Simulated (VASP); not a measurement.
# Band structure of AgCl, by element

AgCl in the cubic space group Fm3̄m, with a = 5.597 Å. Computed with PBE in VASP (a plane-wave cutoff of 300 eV and 6 × 6 × 6 k-points). The size of the dots shows how much of each state lies on each element, as shares of the weight projected on atoms.

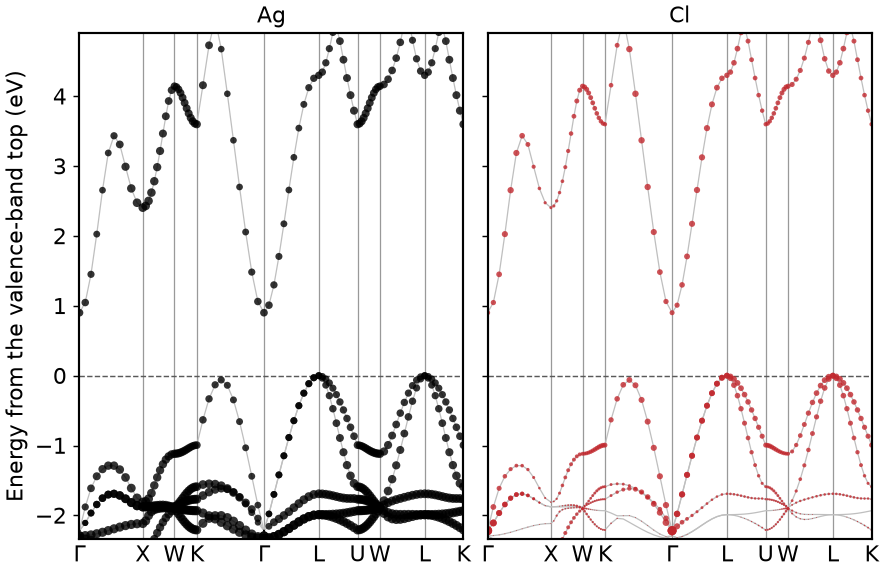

At the valence-band top, at L, 59 % of the weight lies on Ag and 41 % on Cl. At the conduction-band bottom, at Γ, 70 % of the weight lies on Ag and 30 % on Cl. Along this path the valence-band top lies at L and the conduction-band bottom at Γ. The gap between them is 0.90 eV and indirect; the smallest vertical gap is 2.91 eV, between Γ and K (about 9 % of the way from Γ). Gaps from PBE tend to fall short of measured ones, often by a third or more. Spin–orbit coupling isn't included.

Cost of the run (VASP, SCF and bands, PBE, AgCl, 2 atoms, k-mesh 6×6×6, cutoff 300 eV): 6 s of wall time on 8 MPI ranks of AMD EPYC 9R45 (Zen 5), shared host.
